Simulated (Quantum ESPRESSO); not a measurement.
# X-ray absorption near the L₃ edge of Nb: what the core hole does

Nb, cubic, space group Fm3̄m (No. 225), with a = 4.230 Å. Nearest to the absorbing atom are 12 Nb at 2.99 Å. The Nb L₃ edge was computed with PBE in Quantum ESPRESSO's XSpectra, from dipole transitions into the empty bands. The lines are broadened by a Lorentzian of 0.83 eV half width that widens to 1.75 eV at 25 eV.

Both curves are for the same site and scaled to the same mean over the first 20 eV, so a change of the whole doesn't show. Each counts energy from its own Fermi level.

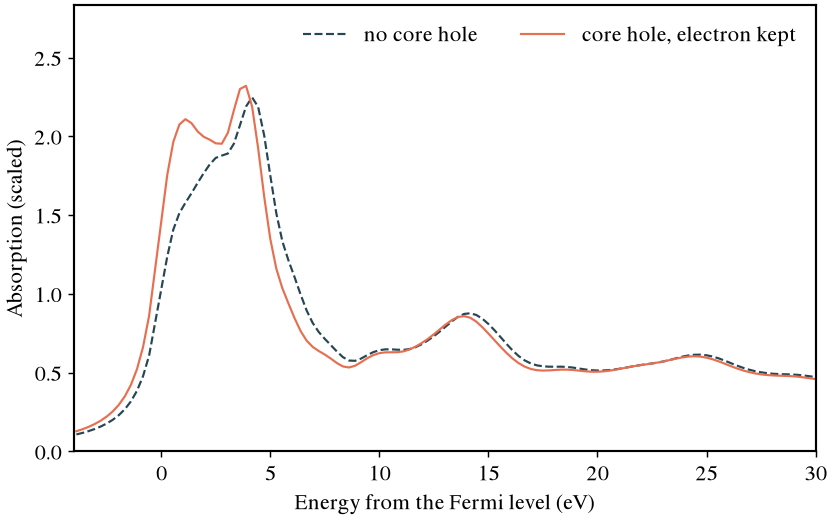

Point by point the curves differ by up to 24 % of the greatest height. Only the L₃ part is shown: the L₂ edge isn't added. The holes repeat every 6.0 Å, close enough that they may still act on each other. This is not the usual form of Nb, which has the space group Im3̄m.

Measured cost of the runs behind these results (PBE, Nb, cutoff 51 Ry), all on 4 MPI ranks of Arm Neoverse V1, shared host:

| program | run | atoms | k-mesh | core hole | wall time |
| --- | --- | --- | --- | --- | --- |
| Quantum ESPRESSO's pw.x | SCF | 1 | 11×11×11 | – | 2.7 s |
| Quantum ESPRESSO's xspectra.x | absorption spectrum | 1 | 10×10×10 | – | 37 s |
| Quantum ESPRESSO's pw.x | SCF | 8 | 5×5×5 | XCH | 67 s |
| Quantum ESPRESSO's xspectra.x | absorption spectrum | 8 | 5×5×5 | XCH | 4.7 min |

Each time is that of one step. Some steps read the files of earlier runs, which need not all be listed here.

[This study's Quantum ESPRESSO runs used version 7.5.]
